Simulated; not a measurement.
# Al2Fe: the cost of one run

Program: an electronic-structure code. Level of theory: DFT PBE, scalar-relativistic, plane waves, PAW, unless a step names another level. These are calculated values, not measurements.

1 further run of the same task is left out (set aside as unsound or not needed).

## (1) Starting point

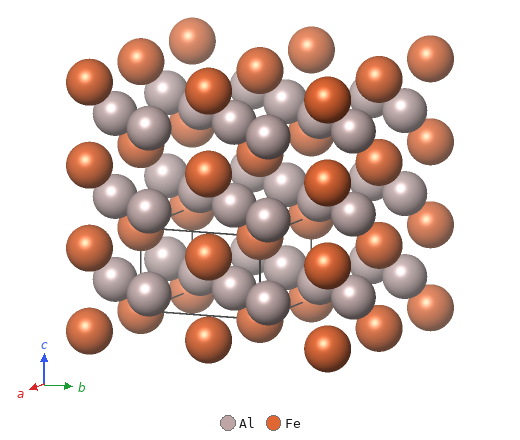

Start, viewed slightly off an axis; aluminium light grey, iron orange. 2×2×3 cells are drawn. Atoms on the faces are drawn again on the opposite ones.

Structure file:

```xyz
3
Lattice="4.1202 0.0000 0.0000 0.0000 4.1202 0.0000 0.0000 0.0000 2.6755" Properties=species:S:1:pos:R:3 pbc="T T T"
Al    2.0601    0.0000    1.3377
Al    0.0000    2.0601    1.3377
Fe    0.0000    0.0000    0.0000
```

It is the end of an earlier relaxation with the same method, from a database cell with other species swapped in; it is a trial structure. At a tolerance of 0.05 Å it has space group P4/mmm (No. 123); it has 15.14 Å³/atom, an uncorrected energy of -0.27 eV/atom over the elements.

## (2) Bands, states and charges

input.yaml reads:

```yaml
crystal:
  lattice:
    - [4.1201795448, 0.0, 0.0]
    - [0.0, 4.1201795448, 0.0]
    - [0.0, 0.0, 2.6754984737]
  atoms:
    - { symbol: Al, position: [0.5, 0.0, 0.5] }
    - { symbol: Al, position: [0.0, 0.5, 0.5] }
    - { symbol: Fe, position: [0.0, 0.0, 0.0] }
basis:
  ecutwfc: 420
kpoints:
  mp_grid: { grid: [12, 12, 18] }
  band_path:
    path:
      - [[0.0, 0.0, 0.0], [0.0, 0.5, 0.0], [0.5, 0.5, 0.0], [0.0, 0.0, 0.0], [0.0, 0.0, 0.5], [0.0, 0.5, 0.5], [0.5, 0.5, 0.5], [0.0, 0.0, 0.5]]
      - [[0.0, 0.5, 0.0], [0.0, 0.5, 0.5]]
      - [[0.5, 0.5, 0.0], [0.5, 0.5, 0.5]]
    npoints: 14
hamiltonian:
  xc: pbe
scf:
  occupations: { method: gaussian, width: 0.1 }
  n_extra_bands: 7
output:
  forces: true
  stress: true
  eigenvalues: true
  populations: true
  dos: { projected: true, de: 0.02, nscf_kmesh: { grid: [15, 15, 22] } }
  bader: true
  write_density: true
  write_potential: true
  elf: true
  volumetric_format: npy
```

On the command line:

```console
> dft run input.yaml --threads 1 --pin off --max-ram 2560MiB --backend cpu --events-out ev --progress --plain --runs-dir out
```

What time and memory should one allow on 1 thread of Intel Xeon 6975P-C (Granite Rapids), shared host?

About 41 s, with a peak of 0.52 GiB.
